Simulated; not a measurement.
# C6H3In: a spread of methods and bases

Aim: run C6H3In under a spread of inputs, and see what each costs and gives.

Program: an electronic-structure code, Gaussian basis. Level of theory: the settings change from run to run. These are calculated values, not measurements.

### Step 1. The molecule

The geometry comes from an earlier relaxation with PBE0-D4 in a triple-zeta def2 set; it is a stationary point, not always the lowest conformer. In takes a core potential in def2 sets; no spin-orbit term is included.

SMILES `C#[C][In]([C]#C)[C]#C`, 10 atoms, charge 0, spin multiplicity 1.

Atoms are counted from 1 here; the program's logs count them from 0.

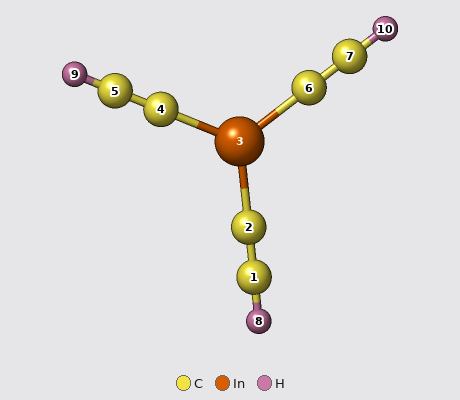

The structure; carbon yellow, indium orange, hydrogen pink; atoms are numbered from 1 in the order of the file.

### Step 2. HSE06/def2-SVPD

Options: multiplicity 3, D3(BJ) dispersion.

The input, in.yaml:

```yaml
crystal:
  periodic: [false, false, false]
  atoms:
    - {symbol: C, position_ang: [-0.460965, -3.115775, 0.915370]}
    - {symbol: C, position_ang: [-0.291362, -1.968218, 0.577818]}
    - {symbol: In, position_ang: [-0.000118, 0.000313, -0.000514]}
    - {symbol: C, position_ang: [1.557573, 0.485081, -1.278386]}
    - {symbol: C, position_ang: [2.465834, 0.767348, -2.023357]}
    - {symbol: C, position_ang: [-1.266478, 1.483746, 0.699578]}
    - {symbol: C, position_ang: [-2.004814, 2.348309, 1.108214]}
    - {symbol: H, position_ang: [-0.610676, -4.128818, 1.213326]}
    - {symbol: H, position_ang: [3.267639, 1.016502, -2.680991]}
    - {symbol: H, position_ang: [-2.656621, 3.111503, 1.468952]}
basis:
  gaussian: {orbitals: def2-SVPD}
magnetization: {spin_polarized: true, initial_magnetization: 2}
hamiltonian: {xc: {name: HSE06}, dispersion: d3bj}
output: {forces: true}
```

Command:

```console
dft run in.yaml --threads 2 --pin off --events-out ev --progress --plain --max-ram 32768MiB --backend cpu
```

Standard output:

```text
Functional definition: HSE06
  name "HSE06"
  cite "Heyd, Scuseria & Ernzerhof, J. Chem. Phys. 118, 8207 (2003) doi:10.1063/1.1564060"
  cite "Krukau, Vydrov, Izmaylov & Scuseria, J. Chem. Phys. 125, 224106 (2006) doi:10.1063/1.2404663"
  cite "Heyd & Scuseria, J. Chem. Phys. 120, 7274 (2004) doi:10.1063/1.1668634"
  cite "Ernzerhof & Perdew, J. Chem. Phys. 109, 3313 (1998) doi:10.1063/1.476928"
  cite "Perdew, Burke & Ernzerhof, Phys. Rev. Lett. 77, 3865 (1996) doi:10.1103/PhysRevLett.77.3865"
  parent pbe
  parameter a = 0.25
  parameter omega = 0.11/bohr
  # The whole range is PBE's own exchange, as in plane waves. The composition of these papers is wPBEh.
  exchange = pbe_x - a*pbe_x_sr(omega) + a*exact_x_sr(omega)
  correlation = pbe_c
1887 factors; integrals over basis functions are off by at most 8.0e-4 eV
173 factors; integrals over basis functions are off by at most 5.3e-7 eV
mean field evaluation 1: about -11408.7456 eV, gradient 4.5e1 eV
mean field evaluation 2: about -11390.4297 eV, gradient 6.7e1 eV
mean field evaluation 4: about -11417.2469 eV, gradient 1.9e1 eV
mean field evaluation 8: about -11419.9760 eV, gradient 8.9e0 eV
mean field evaluation 16: about -11420.8538 eV, gradient 2.3e-1 eV
mean field evaluation 32: about -11420.8543 eV, gradient 3.7e-4 eV
mean field evaluation 64: about -11420.9629 eV, gradient 3.4e-5 eV
mean field evaluation 96: about -11420.4558 eV, gradient 3.7e0 eV
mean field evaluation 128: about -11420.8913 eV, gradient 2.1e-1 eV
mean field evaluation 160: about -11420.8275 eV, gradient 3.5e0 eV
mean field evaluation 192: about -11419.3206 eV, gradient 1.0e1 eV
mean field evaluation 224: about -11420.9010 eV, gradient 1.5e-1 eV
mean field -11420.96293354 eV, -419.7126464010 hartree, gradient 8.8e-6 eV, S^2 2.006873; 20 other end points of the search recorded, 0 dependent functions left out
the calculation of the forces begins
reference -11420.96300143 eV, -419.7126488957 hartree; 31, 29 occupied and 145, 147 virtual orbitals, 1887 factors
Total energy: -11421.14464748 eV, -419.7193242649 hartree
Atom 0 at    -0.460965    -3.115775     0.915370 Å, force    -0.150050    -0.992971     0.294366 eV/Å
Atom 1 at    -0.291362    -1.968218     0.577818 Å, force     0.029474     1.229681    -0.245020 eV/Å
Atom 2 at    -0.000118     0.000313    -0.000514 Å, force     0.315130    -0.369196    -0.174102 eV/Å
Atom 3 at     1.557573     0.485081    -1.278386 Å, force    -0.983087    -0.112744     0.771311 eV/Å
Atom 4 at     2.465834     0.767348    -2.023357 Å, force     0.785798     0.248274    -0.645239 eV/Å
Atom 5 at    -1.266478     1.483746     0.699578 Å, force     5.582340    -6.536319    -3.089210 eV/Å
Atom 6 at    -2.004814     2.348309     1.108214 Å, force    -5.593377     6.549502     3.095234 eV/Å
Atom 7 at    -0.610676    -4.128818     1.213326 Å, force    -0.032573    -0.315353     0.081937 eV/Å
Atom 8 at     3.267639     1.016502    -2.680991 Å, force     0.250346     0.060118    -0.202158 eV/Å
Atom 9 at    -2.656621     3.111503     1.468952 Å, force    -0.204002     0.239009     0.112881 eV/Å
Dipole moment:    -0.471071     0.551756     0.260610 e Å
```

Wall time 2.5 min (2 threads of AMD EPYC 7R13, shared host); peak memory 1.1 GiB.

Largest force 9.152 eV/Å, dipole 3.70 D, ⟨S²⟩ 2.007.

### Step 3. LC-wPBE/ANO-RCC-VTZP

This run has atoms shaken by 0.03 Å.

The input, in.yaml:

```yaml
crystal:
  periodic: [false, false, false]
  atoms:
    - {symbol: C, position_ang: [-0.488919, -3.055271, 0.883040]}
    - {symbol: C, position_ang: [-0.255841, -1.967236, 0.555167]}
    - {symbol: In, position_ang: [-0.017750, -0.038682, -0.026564]}
    - {symbol: C, position_ang: [1.590377, 0.472517, -1.323615]}
    - {symbol: C, position_ang: [2.517397, 0.771458, -2.004167]}
    - {symbol: C, position_ang: [-1.223897, 1.553181, 0.761592]}
    - {symbol: C, position_ang: [-1.984136, 2.366612, 1.098530]}
    - {symbol: H, position_ang: [-0.618176, -4.145370, 1.237627]}
    - {symbol: H, position_ang: [3.226060, 0.990978, -2.663209]}
    - {symbol: H, position_ang: [-2.652730, 3.081306, 1.399508]}
basis:
  gaussian: {orbitals: ANO-RCC-VTZP}
hamiltonian: {xc: {name: LC-wPBE}}
```

Command:

```console
dft run in.yaml --threads 2 --pin off --events-out ev --progress --plain --max-ram 32768MiB --backend cuda --devices 0, --max-vram 18GiB
```

Standard output:

```text
Functional definition: LC-wPBE
  name "LC-wPBE"
  cite "Vydrov & Scuseria, J. Chem. Phys. 125, 234109 (2006) doi:10.1063/1.2409292"
  cite "Heyd & Scuseria, J. Chem. Phys. 120, 7274 (2004) doi:10.1063/1.1668634"
  cite "Ernzerhof & Perdew, J. Chem. Phys. 109, 3313 (1998) doi:10.1063/1.476928"
  cite "Perdew, Burke & Ernzerhof, Phys. Rev. Lett. 77, 3865 (1996) doi:10.1103/PhysRevLett.77.3865"
  parent pbe
  parameter omega = 0.4/bohr
  exchange = pbe_x_sr(omega) + exact_x_lr(omega)
  correlation = pbe_c
2017 factors; their error is unknown
613 factors; integrals over basis functions are off by at most 2.8e-5 eV
mean field evaluation 1: about -166271.8112 eV, gradient 6.2e1 eV
mean field evaluation 2: about -166276.5382 eV, gradient 4.3e1 eV
mean field evaluation 4: about -166280.1169 eV, gradient 2.3e0 eV
mean field evaluation 8: about -166280.1326 eV, gradient 3.7e-2 eV
mean field evaluation 16: about -166280.0716 eV, gradient 1.5e-4 eV
mean field -166280.07160742 eV, -6110.6799228921 hartree, gradient 2.3e-5 eV, S^2 0.000000; 0 other end points of the search recorded, 0 dependent functions left out
reference -166280.07160743 eV, -6110.6799228925 hartree; 44, 44 occupied and 246, 246 virtual orbitals, 2017 factors
Total energy: -166280.07160743 eV, -6110.6799228925 hartree
Relativity: scalar
```

It took 11 s on 1 × H100 (card shared with other runs) with 2 threads of AMD EPYC 7R13, shared host; peak host memory 1 GiB.

### Step 4. CCSD(T)/def2-TZVP

Options: correlated electrons set to all.

The input, in.yaml:

```yaml
crystal:
  periodic: [false, false, false]
  atoms:
    - {symbol: C, position_ang: [-0.460965, -3.115775, 0.915370]}
    - {symbol: C, position_ang: [-0.291362, -1.968218, 0.577818]}
    - {symbol: In, position_ang: [-0.000118, 0.000313, -0.000514]}
    - {symbol: C, position_ang: [1.557573, 0.485081, -1.278386]}
    - {symbol: C, position_ang: [2.465834, 0.767348, -2.023357]}
    - {symbol: C, position_ang: [-1.266478, 1.483746, 0.699578]}
    - {symbol: C, position_ang: [-2.004814, 2.348309, 1.108214]}
    - {symbol: H, position_ang: [-0.610676, -4.128818, 1.213326]}
    - {symbol: H, position_ang: [3.267639, 1.016502, -2.680991]}
    - {symbol: H, position_ang: [-2.656621, 3.111503, 1.468952]}
basis:
  gaussian: {orbitals: def2-TZVP}
hamiltonian: {xc: {name: HF}}
correlation: {method: ccsd_t, electrons: all}
```

Launched as before.

Standard output:

```text
Functional definition: HF
  name "HF"
  cite "Fock, Z. Phys. 61, 126 (1930) doi:10.1007/BF01340294"
  parent pbe
  exchange = exact_x
  correlation = 0
1817 factors; integrals over basis functions are off by at most 7.3e-4 eV
mean field evaluation 1: about -11370.4407 eV, gradient 4.5e1 eV
mean field evaluation 2: about -11370.8815 eV, gradient 4.5e1 eV
mean field evaluation 4: about -11376.1105 eV, gradient 4.1e0 eV
mean field evaluation 8: about -11376.1710 eV, gradient 2.7e-1 eV
mean field evaluation 16: about -11370.4412 eV, gradient 4.5e1 eV
mean field -11376.17146844 eV, -418.0665904193 hartree, gradient 1.3e-6 eV, S^2 0.000000; 0 other end points of the search recorded, 0 dependent functions left out
reference -11376.17146844 eV, -418.0665904193 hartree; 30, 30 occupied and 224, 224 virtual orbitals, 1817 factors
second order -36.37937328 eV of doubles, -0.00000000 eV of singles
cycle   1  -35.40330718 eV  change    9.8e-1 eV  update   1.6e-1
cycle   2  -36.50664654 eV  change    -1.1e0 eV  update   4.7e-2
cycle   3  -36.70850777 eV  change   -2.0e-1 eV  update   2.3e-2
cycle   4  -36.70285745 eV  change    5.7e-3 eV  update   6.1e-3
cycle   5  -36.70850227 eV  change   -5.6e-3 eV  update   2.4e-3
cycle   6  -36.71073635 eV  change   -2.2e-3 eV  update   6.9e-4
cycle   7  -36.71089097 eV  change   -1.5e-4 eV  update   2.4e-4
cycle   8  -36.71098208 eV  change   -9.1e-5 eV  update   9.5e-5
cycle   9  -36.71103511 eV  change   -5.3e-5 eV  update   3.8e-5
perturbative correction -1.77115418 eV, -0.0650887154 hartree
Total energy: -11414.65365773 eV, -419.4807847915 hartree
```

Run time: 14 s. Hardware: 1 × H100 (card shared with other runs) with 2 threads of AMD EPYC 7R13, shared host; peak host memory 0.82 GiB.

T1 0.013.

### Step 5. r2SCANh/def2-TZVP

This run has unrestricted orbitals, a point charge of 0.50 e beside it, D3(BJ) with three-body dispersion, relativity set to scalar.

in.yaml: that of step 4 with these lines changed.

```diff
@@ -14,4 +14,5 @@
 basis:
-  gaussian: {orbitals: def2-TZVP}
-hamiltonian: {xc: {name: HF}}
-correlation: {method: ccsd_t, electrons: all}
+  gaussian: {orbitals: def2-TZVP, point_charges: [{charge: 0.50, position_ang: [8.037, -0.897, -0.682]}]}
+magnetization: {spin_polarized: true, initial_magnetization: 0}
+hamiltonian: {xc: {name: r2SCANh}, dispersion: d3bjatm, pseudopotentials: {relativity: scalar}}
+output: {forces: true}
```

Command:

```console
dft run in.yaml --threads 2 --pin off --events-out ev --progress --plain --max-ram 32768MiB --backend cpu
```

Standard output:

```text
Functional definition: r2SCANh
  name "r2SCANh"
  cite "Bursch, Neugebauer, Ehlert & Grimme, J. Chem. Phys. 156, 134105 (2022) doi:10.1063/5.0086040"
  cite "Furness, Kaplan, Ning, Perdew & Sun, J. Phys. Chem. Lett. 11, 8208 (2020) doi:10.1021/acs.jpclett.0c02405"
  cite "Furness, Kaplan, Ning, Perdew & Sun, J. Phys. Chem. Lett. 11, 9248 (2020) doi:10.1021/acs.jpclett.0c03077"
  parent r2scan
  parameter a = 0.1
  parameter k0 = 0.174
  parameter k1 = 0.065
  parameter a1 = 4.9479
  exchange = (1 - a)*r2scan_x(k0 = k0, k1 = k1, a1 = a1) + a*exact_x
  correlation = r2scan_c
1600 factors; their error is unknown
mean field evaluation 1: about -11423.7581 eV, gradient 5.9e1 eV
mean field evaluation 2: about -11408.2311 eV, gradient 7.7e1 eV
mean field evaluation 4: about -11439.6180 eV, gradient 1.4e1 eV
mean field evaluation 8: about -11440.5850 eV, gradient 1.9e-1 eV
mean field evaluation 16: about -11440.5887 eV, gradient 5.7e-4 eV
mean field -11440.58867827 eV, -420.4338792169 hartree, gradient 3.2e-5 eV, S^2 0.000000; 0 other end points of the search recorded, 0 dependent functions left out
the calculation of the forces begins
reference -11440.58869525 eV, -420.4338798409 hartree; 30, 30 occupied and 224, 224 virtual orbitals, 1600 factors
Total energy: -11440.66259629 eV, -420.4365956539 hartree
Relativity: scalar
Atom 0 at    -0.460965    -3.115775     0.915370 Å, force     0.005941    -0.073381     0.019934 eV/Å
Atom 1 at    -0.291362    -1.968218     0.577818 Å, force     0.051336     0.035887    -0.023252 eV/Å
Atom 2 at    -0.000118     0.000313    -0.000514 Å, force    -0.202893     0.009016     0.086512 eV/Å
Atom 3 at     1.557573     0.485081    -1.278386 Å, force     0.074179    -0.007597    -0.009242 eV/Å
Atom 4 at     2.465834     0.767348    -2.023357 Å, force     0.119025     0.010595    -0.052700 eV/Å
Atom 5 at    -1.266478     1.483746     0.699578 Å, force     0.064094    -0.036143    -0.029136 eV/Å
Atom 6 at    -2.004814     2.348309     1.108214 Å, force    -0.029605     0.044466     0.020762 eV/Å
Atom 7 at    -0.610676    -4.128818     1.213326 Å, force    -0.004156     0.089182    -0.023529 eV/Å
Atom 8 at     3.267639     1.016502    -2.680991 Å, force    -0.120219    -0.000158     0.036426 eV/Å
Atom 9 at    -2.656621     3.111503     1.468952 Å, force     0.049590    -0.068019    -0.031038 eV/Å
Dipole moment:    -0.108014     0.005711     0.036919 e Å
```

Run time: 21 s. Hardware: 2 threads of AMD EPYC 7R13, shared host; peak memory 1 GiB.

Largest force 0.221 eV/Å, dipole 0.55 D, ⟨S²⟩ 0.000.

### Step 6. B3LYP5/def2-TZVPP

in.yaml: that of step 5 with these lines changed.

```diff
@@ -14,5 +14,3 @@
 basis:
-  gaussian: {orbitals: def2-TZVP, point_charges: [{charge: 0.50, position_ang: [8.037, -0.897, -0.682]}]}
-magnetization: {spin_polarized: true, initial_magnetization: 0}
-hamiltonian: {xc: {name: r2SCANh}, dispersion: d3bjatm, pseudopotentials: {relativity: scalar}}
-output: {forces: true}
+  gaussian: {orbitals: def2-TZVPP}
+hamiltonian: {xc: {name: B3LYP5}}
```

Command:

```console
dft run in.yaml --threads 2 --pin off --events-out ev --progress --plain --max-ram 32768MiB --backend cuda --devices 0, --max-vram 18GiB
```

Standard output:

```text
Functional definition: B3LYP5
  name "B3LYP5"
  cite "Stephens, Devlin, Chabalowski & Frisch, J. Phys. Chem. 98, 11623 (1994) doi:10.1021/j100096a001"
  cite "Becke, Phys. Rev. A 38, 3098 (1988) doi:10.1103/PhysRevA.38.3098"
  cite "Lee, Yang & Parr, Phys. Rev. B 37, 785 (1988) doi:10.1103/PhysRevB.37.785"
  cite "Vosko, Wilk & Nusair, Can. J. Phys. 58, 1200 (1980) doi:10.1139/p80-159"
  parameter a0 = 0.2
  parameter ax = 0.72
  parameter ac = 0.81
  exchange = (1 - a0 - ax)*slater_x + ax*b88_x + a0*exact_x
  correlation = (1 - ac)*vwn5_c + ac*lyp_c
1722 factors; their error is unknown
mean field evaluation 1: about -11418.7648 eV, gradient 8.6e1 eV
mean field evaluation 2: about -11400.2888 eV, gradient 1.2e2 eV
mean field evaluation 4: about -11435.8909 eV, gradient 2.1e1 eV
mean field evaluation 8: about -11436.9802 eV, gradient 4.5e-1 eV
mean field evaluation 16: about -11436.9805 eV, gradient 6.2e-5 eV
mean field -11436.98048108 eV, -420.3012804158 hartree, gradient 6.2e-5 eV, S^2 0.000000; 0 other end points of the search recorded, 0 dependent functions left out
reference -11436.98080166 eV, -420.3012921969 hartree; 30, 30 occupied and 248, 248 virtual orbitals, 1722 factors
Total energy: -11436.98080166 eV, -420.3012921969 hartree
```

Wall time 4.2 s (1 × H100 (card shared with other runs) with 2 threads of AMD EPYC 7R13, shared host); peak host memory 0.81 GiB.

### Step 7. r2SCAN50/x2c-TZVPPall

Options: D3(BJ) with three-body dispersion.

in.yaml: that of step 6 with these lines changed.

```diff
@@ -14,3 +14,4 @@
 basis:
-  gaussian: {orbitals: def2-TZVPP}
-hamiltonian: {xc: {name: B3LYP5}}
+  gaussian: {orbitals: x2c-TZVPPall}
+hamiltonian: {xc: {name: r2SCAN50}, dispersion: d3bjatm}
+output: {forces: true}
```

The command is unchanged.

Standard output:

```text
Functional definition: r2SCAN50
  name "r2SCAN50"
  cite "Bursch, Neugebauer, Ehlert & Grimme, J. Chem. Phys. 156, 134105 (2022) doi:10.1063/5.0086040"
  cite "Furness, Kaplan, Ning, Perdew & Sun, J. Phys. Chem. Lett. 11, 8208 (2020) doi:10.1021/acs.jpclett.0c02405"
  cite "Furness, Kaplan, Ning, Perdew & Sun, J. Phys. Chem. Lett. 11, 9248 (2020) doi:10.1021/acs.jpclett.0c03077"
  parent r2scan
  parameter a = 0.5
  parameter k0 = 0.174
  parameter k1 = 0.065
  parameter a1 = 4.9479
  exchange = (1 - a)*r2scan_x(k0 = k0, k1 = k1, a1 = a1) + a*exact_x
  correlation = r2scan_c
2233 factors; their error is unknown
mean field evaluation 1: about -166284.7666 eV, gradient 6.3e1 eV
mean field evaluation 2: about -166287.8000 eV, gradient 5.2e1 eV
mean field evaluation 4: about -166294.0067 eV, gradient 4.7e0 eV
mean field evaluation 8: about -166294.8824 eV, gradient 7.8e-2 eV
mean field evaluation 16: about -166294.8824 eV, gradient 3.7e-5 eV
mean field -166294.88238381 eV, -6111.2242088852 hartree, gradient 3.9e-5 eV, S^2 0.000000; 0 other end points of the search recorded, 0 dependent functions left out
the calculation of the forces begins
reference -166294.88239233 eV, -6111.2242091983 hartree; 44, 44 occupied and 244, 244 virtual orbitals, 2233 factors
Total energy: -166294.97536029 eV, -6111.2276257080 hartree
Relativity: scalar
Atom 0 at    -0.460965    -3.115775     0.915370 Å, force     0.130899     0.885578    -0.260637 eV/Å
Atom 1 at    -0.291362    -1.968218     0.577818 Å, force    -0.162911    -1.103158     0.324653 eV/Å
Atom 2 at    -0.000118     0.000313    -0.000514 Å, force     0.000031    -0.000245     0.000262 eV/Å
Atom 3 at     1.557573     0.485081    -1.278386 Å, force     0.873242     0.271159    -0.716351 eV/Å
Atom 4 at     2.465834     0.767348    -2.023357 Å, force    -0.700980    -0.217748     0.574963 eV/Å
Atom 5 at    -1.266478     1.483746     0.699578 Å, force    -0.709879     0.831099     0.393061 eV/Å
Atom 6 at    -2.004814     2.348309     1.108214 Å, force     0.569775    -0.667117    -0.315471 eV/Å
Atom 7 at    -0.610676    -4.128818     1.213326 Å, force     0.049812     0.337457    -0.099289 eV/Å
Atom 8 at     3.267639     1.016502    -2.680991 Å, force    -0.267178    -0.082882     0.219088 eV/Å
Atom 9 at    -2.656621     3.111503     1.468952 Å, force     0.217189    -0.254144    -0.120280 eV/Å
Dipole moment:     0.000061    -0.000053     0.000084 e Å
```

Run time: 9 s. Hardware: 1 × H100 (card shared with other runs) with 2 threads of AMD EPYC 7R13, shared host; peak host memory 0.97 GiB.

Largest force 1.162 eV/Å, dipole 0.00 D.

### Step 8. wPBEh/ANO-RCC-VTZP

Options: finite nuclei.

in.yaml: that of step 7 with these lines changed.

```diff
@@ -14,4 +14,4 @@
 basis:
-  gaussian: {orbitals: x2c-TZVPPall}
-hamiltonian: {xc: {name: r2SCAN50}, dispersion: d3bjatm}
+  gaussian: {orbitals: ANO-RCC-VTZP, nuclear_model: gaussian}
+hamiltonian: {xc: {name: wPBEh}}
 output: {forces: true}
```

Launched as before.

Standard output:

```text
Functional definition: wPBEh
  name "wPBEh"
  cite "Heyd, Scuseria & Ernzerhof, J. Chem. Phys. 118, 8207 (2003) doi:10.1063/1.1564060"
  cite "Krukau, Vydrov, Izmaylov & Scuseria, J. Chem. Phys. 125, 224106 (2006) doi:10.1063/1.2404663"
  cite "Heyd & Scuseria, J. Chem. Phys. 120, 7274 (2004) doi:10.1063/1.1668634"
  cite "Ernzerhof & Perdew, J. Chem. Phys. 109, 3313 (1998) doi:10.1063/1.476928"
  cite "Perdew, Burke & Ernzerhof, Phys. Rev. Lett. 77, 3865 (1996) doi:10.1103/PhysRevLett.77.3865"
  parent pbe
  parameter a = 0.25
  parameter omega = 0.11/bohr
  exchange = wpbe_x - a*pbe_x_sr(omega) + a*exact_x_sr(omega)
  correlation = pbe_c
2238 factors; their error is unknown
127 factors; integrals over basis functions are off by at most 8.2e-7 eV
mean field evaluation 1: about -166259.8853 eV, gradient 8.0e1 eV
mean field evaluation 2: about -166242.7356 eV, gradient 1.1e2 eV
mean field evaluation 4: about -166274.7785 eV, gradient 1.8e1 eV
mean field evaluation 8: about -166275.5782 eV, gradient 2.3e-1 eV
mean field evaluation 16: about -166275.5783 eV, gradient 1.3e-5 eV
mean field -166275.57827708 eV, -6110.5147960476 hartree, gradient 1.3e-5 eV, S^2 0.000000; 0 other end points of the search recorded, 0 dependent functions left out
the calculation of the forces begins
reference -166275.57834302 eV, -6110.5147984710 hartree; 44, 44 occupied and 246, 246 virtual orbitals, 2238 factors
Total energy: -166275.57834302 eV, -6110.5147984710 hartree
Relativity: scalar
Atom 0 at    -0.460965    -3.115775     0.915370 Å, force     0.008915     0.060244    -0.017846 eV/Å
Atom 1 at    -0.291362    -1.968218     0.577818 Å, force    -0.023950    -0.162689     0.047944 eV/Å
Atom 2 at    -0.000118     0.000313    -0.000514 Å, force     0.000031    -0.000217     0.000207 eV/Å
Atom 3 at     1.557573     0.485081    -1.278386 Å, force     0.128766     0.040215    -0.105807 eV/Å
Atom 4 at     2.465834     0.767348    -2.023357 Å, force    -0.047889    -0.014976     0.039322 eV/Å
Atom 5 at    -1.266478     1.483746     0.699578 Å, force    -0.104606     0.122830     0.057901 eV/Å
Atom 6 at    -2.004814     2.348309     1.108214 Å, force     0.038827    -0.045623    -0.021551 eV/Å
Atom 7 at    -0.610676    -4.128818     1.213326 Å, force     0.007242     0.049374    -0.014557 eV/Å
Atom 8 at     3.267639     1.016502    -2.680991 Å, force    -0.039183    -0.012032     0.032090 eV/Å
Atom 9 at    -2.656621     3.111503     1.468952 Å, force     0.031847    -0.037126    -0.017703 eV/Å
Dipole moment:     0.000058    -0.000054     0.000087 e Å
```

Wall time 14 s (1 × H100 (card shared with other runs) with 2 threads of AMD EPYC 7R13, shared host); peak host memory 1.3 GiB.

Largest force 0.171 eV/Å, dipole 0.00 D.

(Part 1 of 2 ends here.)
